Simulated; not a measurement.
Consider NaFeAs, space group P4/nmm.

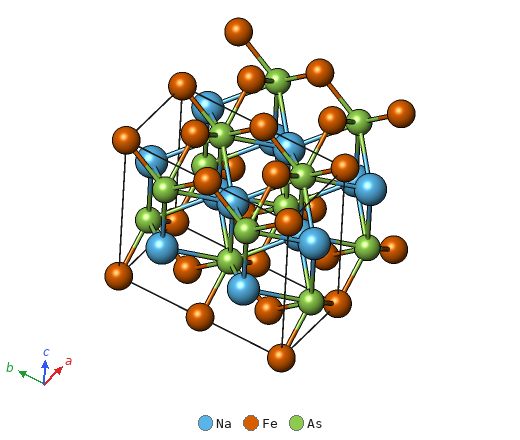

The structure (sodium blue, iron orange, arsenic green). 2×1×1 cells are drawn. Some periodic images of atoms are drawn too.

```
Na Fe As
1.0
     3.87677    0.00000    0.00000
     0.00000    7.75354    0.00000
     0.00000    0.00000    7.32217
Na Fe As
4 4 4
Direct
  0.00000 0.25000 0.35718
  0.00000 0.75000 0.35718
  0.50000 0.00000 0.64282
  0.50000 0.50000 0.64282
  0.00000 0.00000 0.00000
  0.00000 0.50000 0.00000
  0.50000 0.25000 0.00000
  0.50000 0.75000 0.00000
  0.50000 0.00000 0.21372
  0.50000 0.50000 0.21372
  0.00000 0.25000 0.78628
  0.00000 0.75000 0.78628
```

Level of theory: PBEsol; plane-wave spin-polarised DFT, collinear, default PAW files, self-consistent single point. Settings: cutoff 420 eV, 10×5×6 k-mesh, Fermi-Dirac occupations, smearing width 0.1 eV, initial order antiferro q=(0,1/2,0) +-+-, supercell matrix ([1, 0, 0], [0, 2, 0], [0, 0, 1]), start orbitals atoms, starting moments 0 0 0 0 2.8 -2.8 2.8 -2.8 0 0 0 0 μB. Functional: PBEsol. The cell is a computed entry of a database, at its computed volume; whether it is the phase that this substance takes at low temperature was not checked, so the results belong to this structure alone.

What does the calculation give for the site moment?

Opposed moments of equal size cancel, so the cell has no net moment. Symmetry leaves 3 kinds of site among the 12 atoms, and equivalent atoms carry values of equal size. Of the site moment by atom, the largest in size is 2.32 μB, on Fe5.

Site moment by atom:

```csv
atom,site moment (μB)
Na1,0.00
Na2,0.00
Na3,0.00
Na4,0.00
Fe5,2.32
Fe6,-2.32
Fe7,2.32
Fe8,-2.32
As9,-0.01
As10,0.01
As11,-0.01
As12,0.01
```

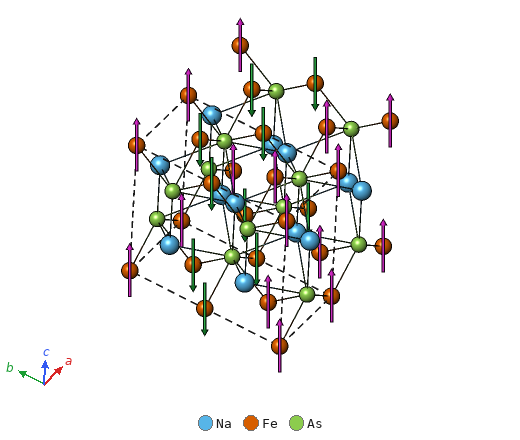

Site moment as arrows, the longest 2.32 μB. Up and down stand for the sign. Arrows give size and sign along the axis of quantisation, drawn up and down the page. The two directions have two colours. 2×1×1 cells are drawn.

The run (SCF, PBEsol, spin-polarised, NaFeAs, 12 atoms, k-mesh 10×5×6, cutoff 420 eV) took 66 s on 8 threads of Arm Neoverse N1, shared host.

[Logs and program files are shortened in this print: banners, set-up blocks, solver, clock and traceback lines can be left out without a mark of their own.]

[Logs are printed without paths, hosts, clocks, repeated set-up lines and the standing remarks that a program may print on its own settings, such as how far it seeks lower states.]

[Hosts, paths, dates, database ids (printed as entryN), source tags and the programs' standing remarks are cut or masked in the printed files.]

[Where a cell is said to come from a database of computed structures, the database is the Materials Project.]
